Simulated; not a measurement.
Single-point calculation, with input and output: Au2O

Au2O, multiplicity 3, computed with UKS PBE0-D4/def2-TZVP.

The geometry comes from this level: r2SCAN-D4/def2-TZVP.

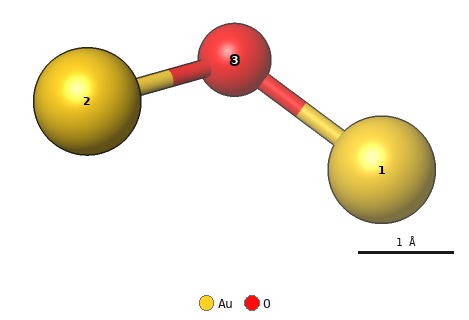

**Figure 1.** The input geometry (ball-and-stick view, seen at a tilt; atoms are numbered from 1 in the order of the input). Sticks mark near contacts.

**Input file**
```yaml
crystal:
  periodic: [false, false, false]
  atoms:
    - {symbol: Au, position_ang: [0.319896, -1.675066, 0.070815]}
    - {symbol: Au, position_ang: [-0.920695, 1.435267, -0.074412]}
    - {symbol: O, position_ang: [0.600809, 0.239810, 0.003597]}
basis:
  gaussian: {orbitals: def2-TZVP}
magnetization: {spin_polarized: true, initial_magnetization: 2}
hamiltonian: {xc: pbe0, dispersion: d4}
scf: {omitted_lower_state_checks: [starts]}
output: {orbitals: {seedname: orbitals}}
```

Hardware: 4 threads of Intel Xeon, 31 GiB of memory available, shared host.

Launched with:
```bash
dft run in.yaml --threads 4 --pin off --events-out ev --progress --plain --max-ram 3916MiB
```

**Log**
```
Functional definition: PBE0
  name "PBE0"
  cite "Adamo & Barone, J. Chem. Phys. 110, 6158 (1999) doi:10.1063/1.478522"
  cite "Perdew, Burke & Ernzerhof, Phys. Rev. Lett. 77, 3865 (1996) doi:10.1103/PhysRevLett.77.3865"
  parent pbe
  parameter a = 0.25
  parameter kappa = 0.804
  parameter beta = 0.06672455060314922
  exchange = (1 - a)*pbe_x(kappa = kappa, mu = beta*pi^2/3) + a*exact_x
  correlation = pbe_c(beta = beta)
these checks for a lower state are left out or cut short: starts
973 factors; their error is unknown
mean field evaluation 1: about -9421.9819 eV, gradient 4.2e1 eV
mean field evaluation 2: about -9301.0881 eV, gradient 1.5e2 eV
mean field evaluation 4: about -9428.1940 eV, gradient 8.6e0 eV
mean field evaluation 8: about -9428.4464 eV, gradient 1.1e-1 eV
mean field evaluation 16: about -9428.5268 eV, gradient 2.7e-3 eV
mean field evaluation 32: about -9429.3274 eV, gradient 4.3e-4 eV
mean field -9429.32744169 eV, -346.5213920543 hartree, gradient 1.8e-5 eV, S^2 2.018341; 0 other end points of the search recorded, 0 dependent functions left out
reference -9429.32747232 eV, -346.5213931802 hartree; 24, 22 occupied and 87, 89 virtual orbitals, 973 factors
Total energy: -9429.40087591 eV, -346.5240907122 hartree
Checks for a lower state left out: starts
```

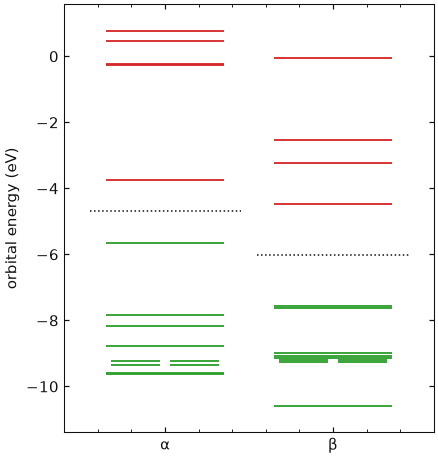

**Figure 2.** Orbital energies near the frontier for α and β spins; the dotted line parts filled from empty levels, and levels within 0.02 eV of each other stand side by side. α: highest filled −5.65 eV, lowest empty −3.75 eV, 1.90 eV apart; β: highest filled −7.57 eV, lowest empty −4.47 eV, 3.10 eV apart.

**Summary**

| quantity | value |
| --- | --- |
| outcome | converged |
| total energy | −9429.4009 eV |
| mean-field energy | −9429.3275 eV |
| dispersion energy | −0.0734 eV |
| ⟨S²⟩ | 2.018 |
| SCF solution under orbital rotations | stable |
| HOMO (either spin) | −5.65 eV |
| LUMO (either spin) | −4.47 eV |
| wall time | 2.2 s (CPU time 7.6 s) |
| peak memory | 0.29 GiB |
